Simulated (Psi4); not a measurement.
# C2H2F2 (vinylidene fluoride): PBE0/aug-cc-pVDZ

Aim: the energy change on altering one bond length of C2H2F2 (vinylidene fluoride) at PBE0/aug-cc-pVDZ, from 2 runs. 

The calculation is run with Psi4 1.11.

2 further runs of the same task are left out: 1 that didn't finish, 1 set aside as unsound or not needed.

**What was measured.**

From NIST CCCBDB, for the gas: dipole moment 1.38 D.

The runs below are set against these values where they give the same quantity.

## 1. The system as given

The species is C2H2F2 (6 atoms), meant as a singlet with charge 0. As SMILES, `C=C(F)F`. The shape is that of a PBE0-D4/def2-TZVP optimisation.

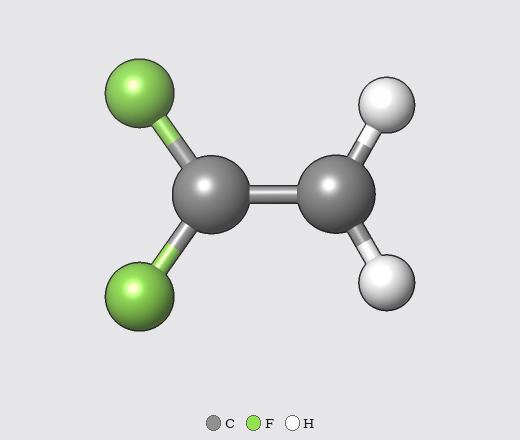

Viewed from a chosen angle; carbon grey, fluorine green, hydrogen white.

## 2. Energy and gradient at PBE0/aug-cc-pVDZ

Contents of calc.in:

```
memory 1600 MB

molecule m {
  0 1
  C     -0.21901926     0.89006100    -1.02876690
  C      0.19842124    -0.74568593     0.79387394
  F     -0.85963641    -0.68710442     3.03792372
  F      1.73703625    -2.68737952     0.64817606
  H      0.74493004     0.68143524    -2.81266836
  H     -1.52236337     2.42792012    -0.72603278
  units au
  symmetry c1
  no_reorient
  no_com
}

set basis aug-cc-pVDZ
set reference rks
set puream true
set e_convergence 1e-09
set d_convergence 1e-08
set scf_type pk
set dft_radial_points 99
set dft_spherical_points 590

result = gradient('pbe0')
```

On the command line:

```console
$ psi4 calc.in calc.out -n 1
```

calc.out, shortened:

```text
[...]
  Running in c1 symmetry.
[...]
  Nuclear repulsion =  118.253191779495253
[...]
  Multiplicity = 1
[...]
  Nalpha       = 16
  Nbeta        = 16
[...]
    Number of basis functions: 110
[...]
   @RKS iter   1:  -276.58569292011879   -1.85020e-01   6.21761e-03 DIIS/ADIIS
[...]
   @RKS iter  10:  -276.82107811469632   -6.08793e-11   7.83918e-09 DIIS
[...]
    Orbital Energies [Eh]
    ---------------------
    Doubly Occupied:
       1A    -24.842576     2A    -24.842572     3A    -10.412499
       4A    -10.245081     5A     -1.343995     6A     -1.280813
       7A     -0.819507     8A     -0.677040     9A     -0.614746
      10A     -0.556045    11A     -0.550464    12A     -0.477019
      13A     -0.470714    14A     -0.459220    15A     -0.435414
      16A     -0.286285
[...]
  @RKS Final Energy:  -276.82107811469632
   => Energetics <=
    Nuclear Repulsion Energy =            118.2531917794952534
    One-Electron Energy =                -616.1074756244283890
    Two-Electron Energy =                 245.4539021501389868
    DFT Exchange-Correlation Energy =     -24.4206964199021428
    Empirical Dispersion Energy =           0.0000000000000000
    VV10 Nonlocal Energy =                  0.0000000000000000
    Total Energy =                       -276.8210781146963200
[...]
 Multipole Moments:
 ------------------------------------------------------------------------------------
     Multipole            Electronic (a.u.)      Nuclear  (a.u.)        Total (a.u.)
 ------------------------------------------------------------------------------------
 L = 1.  Multiply by 2.5417464519 to convert [e a0] to [Debye]
 Dipole X            :         -7.0774641            6.9955771           -0.0818870
 Dipole Y            :         26.7155284          -26.3947497            0.3207787
 Dipole Z            :        -28.5842990           28.2268391           -0.3574599
 Magnitude           :                                                    0.4872186
[...]
  -Total Gradient:
     Atom            X                  Y                   Z
    ------   -----------------  -----------------  -----------------
       1        0.000865889215    -0.003333784300     0.003692828618
       2        0.000224109157    -0.000880410555     0.000979474548
       3        0.003836599389     0.000018008653    -0.008523564497
       4       -0.005720988632     0.007375228168     0.000279704377
       5       -0.002191193444     0.000402849736     0.004171182893
       6        0.002983832345    -0.003574848902    -0.000607574055
[...]
```

Wall time 95 s (1 thread of Intel Xeon Platinum 8259CL at 2.50GHz (Skylake/Cascade Lake), shared host); peak memory 0.55 GiB.

## 3. The distorted shape at the same level

Contents of calc.inp:

```
memory 1600 mb

molecule mol {
  C
  C 1 R2
  F 2 R3 1 A3
  F 2 R4 1 A4 3 D4
  H 1 R5 2 A5 4 D5
  H 1 R6 5 A6 2 D6

  R2 = 1.314656
  R3 = 1.7072
  A3 = 125.18535
  R4 = 1.313249
  A4 = 125.188
  D4 = -179.99944
  R5 = 1.078669
  A5 = 119.68351
  D5 = 0.00229
  R6 = 1.078712
  A6 = 120.63326
  D6 = -179.99501
  symmetry c1
}

set {
  basis                aug-cc-pVDZ
  reference            rks
  puream               true
  e_convergence        1e-09
  d_convergence        1e-08
  scf_type             pk
  dft_radial_points    99
  dft_spherical_points 590
}

e_tot, wfn = gradient("pbe0", return_wfn=True)
oeprop(wfn, "MAYER_INDICES", "MULLIKEN_CHARGES", "QUADRUPOLE", title="PBE0")
```

On the command line:

```console
$ psi4 calc.inp calc.out -n 1
```

calc.out, shortened:

```text
[...]
  Running in c1 symmetry.
[...]
  Nuclear repulsion =  108.618774802423445
[...]
  Multiplicity = 1
[...]
  Nalpha       = 16
  Nbeta        = 16
[...]
    Number of basis functions: 110
[...]
   @RKS iter   1:  -276.54067105980289   -5.15889e-01   6.13945e-03 ADIIS/DIIS
[...]
   @RKS iter  12:  -276.76357229763238   -9.66338e-13   1.02796e-09 DIIS
[...]
  @RKS Final Energy:  -276.76357229763238
   => Energetics <=
    Nuclear Repulsion Energy =            108.6187748024234452
    One-Electron Energy =                -597.1729164606338145
    Two-Electron Energy =                 236.0880920550932842
    DFT Exchange-Correlation Energy =     -24.2975226945152869
    Empirical Dispersion Energy =           0.0000000000000000
    VV10 Nonlocal Energy =                  0.0000000000000000
    Total Energy =                       -276.7635722976323791
[...]
  -Total Gradient:
     Atom            X                  Y                   Z
    ------   -----------------  -----------------  -----------------
       1       -0.000004187795     0.022903889659    -0.008382330080
       2        0.000000942048     0.045716493039    -0.055025237080
       3       -0.000000027068    -0.089975512958     0.063915171418
       4        0.000000304243     0.023796576154    -0.004099142129
       5        0.000001175256    -0.006724254481     0.000454994777
       6        0.000001793329     0.004280881477     0.003133841660
[...]
 Multipole Moments:
 ------------------------------------------------------------------------------------
     Multipole            Electronic (a.u.)      Nuclear  (a.u.)        Total (a.u.)
 ------------------------------------------------------------------------------------
 L = 1.  Multiply by 2.5417464519 to convert [e a0] to [Debye]
 Dipole X            :         -0.0000586            0.0000857            0.0000270
 Dipole Y            :          0.2746900            0.3026054            0.5772955
 Dipole Z            :          4.0855184           -5.1058613           -1.0203429
 Magnitude           :                                                    1.1723351
 L = 2.  Multiply by 1.3450342976 to convert [e a0^2] to [Debye ang]
 Quadrupole XX       :        -17.0289294            0.0000000          -17.0289293
 Quadrupole XY       :          0.0004333           -0.0004466           -0.0000133
[...]
```

Run time: 94 s. Hardware: 1 thread of Intel Xeon Platinum 8259CL at 2.50GHz (Skylake/Cascade Lake), shared host; peak memory 0.55 GiB.

## 4. Results

At PBE0/aug-cc-pVDZ:

| quantity | value |
| --- | --- |
| first shape: total energy | -276.82108 Eh |
| first shape: dipole moment | 1.24 D |
| first shape: HOMO energy | -7.79 eV |
| first shape: LUMO energy | 0.04 eV |
| first shape: HOMO–LUMO gap | 7.83 eV |
| first shape: largest force on an atom | 0.481 eV/Å |
| distorted shape: total energy | -276.76357 Eh |
| distorted shape: dipole moment | 2.98 D |
| distorted shape: HOMO energy | -8.66 eV |
| distorted shape: LUMO energy | -1.61 eV |
| distorted shape: HOMO–LUMO gap | 7.05 eV |
| distorted shape: largest force on an atom | 5.675 eV/Å |
| energy change with the C2–F3 bond stretched from 1.313 to 1.707 Å | 1.565 eV |

In words: With the C2–F3 bond stretched from 1.313 to 1.707 Å the energy rises by 1.56 eV (36 kcal/mol). The first shape isn't relaxed at this level, so the change isn't measured from a minimum. The largest force (first shape) is 0.48 eV/Å: the shape isn't a stationary point for this species at this level. The measured dipole moment is 1.38 D (NIST CCCBDB); the computed value is 0.14 D (10 %) too low. Mulliken charges (distorted shape) run from -0.49 on F3 to +0.79 on C2; in a basis this large or diffuse they mean little.
